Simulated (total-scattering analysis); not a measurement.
# Aqueous FeCl₂, 3.0 mol/kg: G(r) peak by peak

Aqueous FeCl₂, 3.0 mol/kg at 300 K, in a periodic box of 948 atoms; classical molecular dynamics, divalent ions of Li, Roberts, Chakravorty and Merz (J. Chem. Theory Comput. 9, 2733 (2013)); Joung-Cheatham ions (J. Phys. Chem. B 112, 9020 (2008)); SPC/E water (Berendsen, Grigera and Straatsma, J. Phys. Chem. 91, 6269 (1987)). The density is 1.26 g/cm³. All curves are averages over 12.5 ps.

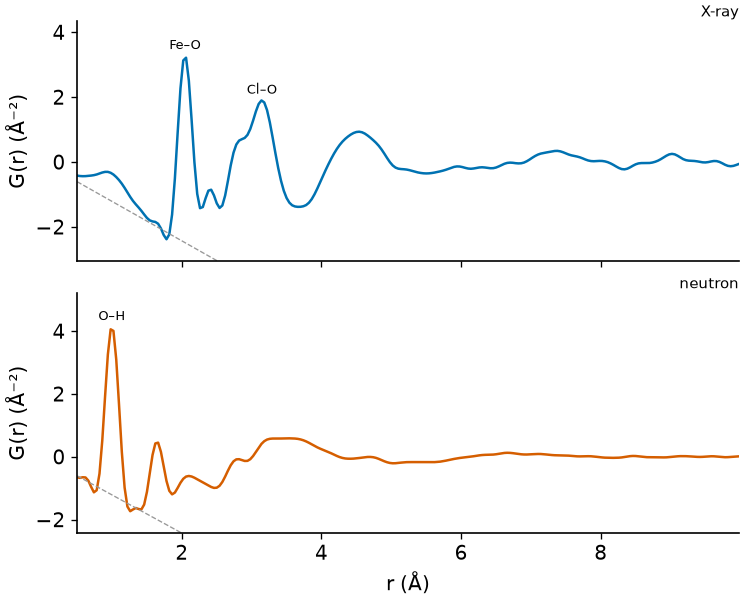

In the X-ray curve the peak at 2.04 Å comes mainly from Fe–O pairs and that at 3.15 Å from Cl–O pairs. In the neutron curve the peak at 1.00 Å comes mainly from O–H pairs. X-rays bring out O–O (37 % of their weight at Q = 0, 8 % for neutrons), neutrons H–H (42 % against 2 %). Hydrogen is taken as deuterium. The dashed line is −4πρ₀r, with 0.0967 atoms per Å³, which an ideal G(r) follows below the shortest distance between atoms. The curves include the broadening of a measurement up to Q = 25 Å⁻¹ with a Lorch window.

Run time: 72 s on 1 thread of Arm Neoverse V2, shared host (LAMMPS, dynamics of 21748 steps in all, Fe4H150Cl8O75, 948 atoms).
